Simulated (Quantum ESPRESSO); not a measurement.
# Rb₂IrF₆ seen along its three axes

Rb₂IrF₆ in the trigonal space group P3̄m1, with a = 6.076 Å and c = 4.943 Å. Cell and atoms were relaxed with PBE in Quantum ESPRESSO.

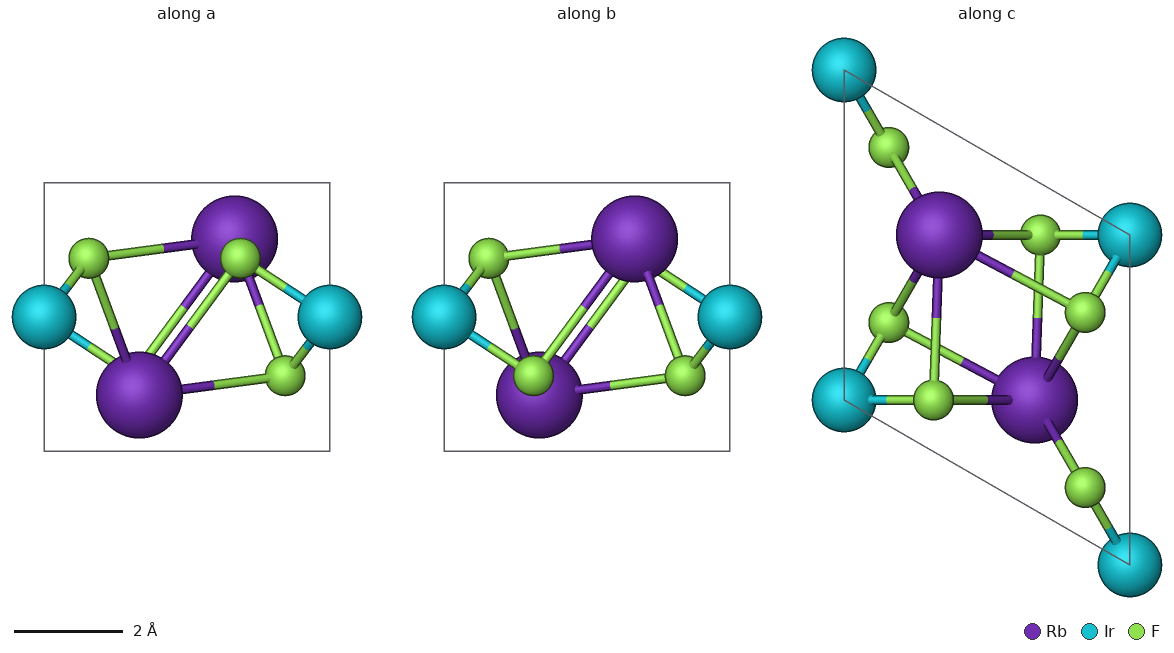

Down c the outline of the cell is a rhombus with angles of 60° and 120°, 6.08 Å on a side. The other two views show the cell's height c = 4.94 Å.

Atoms that lie behind one another merge in such a view: the 12 balls drawn show at 8 places down a, 8 places down b and 12 places down c.

Run time: 11 min on 4 MPI ranks of Arm Neoverse V1, shared host (Quantum ESPRESSO's pw.x, cell relaxation, PBE, Rb2IrF6, 9 atoms, k-mesh 6×6×6, cutoff 612.3 eV).

[This study's Quantum ESPRESSO runs used version 7.5.]
